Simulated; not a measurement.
# Real and imaginary parts of ε for SnSe₂

SnSe₂ (space group P3̄m1, No. 164), a = 3.811 Å and c = 6.136 Å. The program computed the response with PBE, from independent transitions between the bands, on a mesh of 9 × 9 × 4 k-points, with Gaussian lines of 0.25 eV full width.

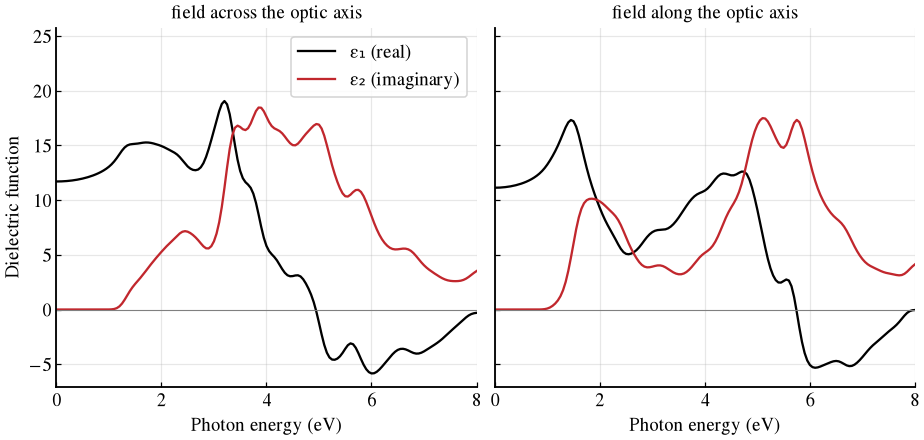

The curve of ε₁ starts from ε∞ = 11.71 with the field across the optic axis, which gives a refractive index of 3.42 for light well below the gap. ε₂ is largest at 3.9 eV, where it reaches 18.5, with further clear peaks at 2.5 and 5.0 eV. ε₁ turns negative at 4.9 eV. With the field along the optic axis, ε₁ starts from 11.13 (an index of 3.34). ε₂ is largest at 5.1 eV (17.5) and almost as large at 5.8 eV, with a further clear peak at 1.8 eV. ε₁ turns negative at 5.7 eV. The smallest vertical gap on the mesh is 1.10 eV.

Small bumps, above all near the onset, can be left over from the k-mesh. The attraction between electron and hole is left out; it would move strength to lower energies. Local fields are left out too. The smallest gap of all, 0.81 eV on the mesh, is indirect; the weak absorption that sets in there needs phonons and is missing here. PBE as a rule gives too small gaps, so direct absorption probably starts at a higher energy in the real crystal. Spin–orbit coupling, sizeable for Sn, isn't included.

The run (SCF and optical response, PBE, SnSe2, 3 atoms, k-mesh 7×7×4, cutoff 420 eV, dense mesh 9×9×4) took 51 s on 4 threads of Arm Neoverse V2, shared host.
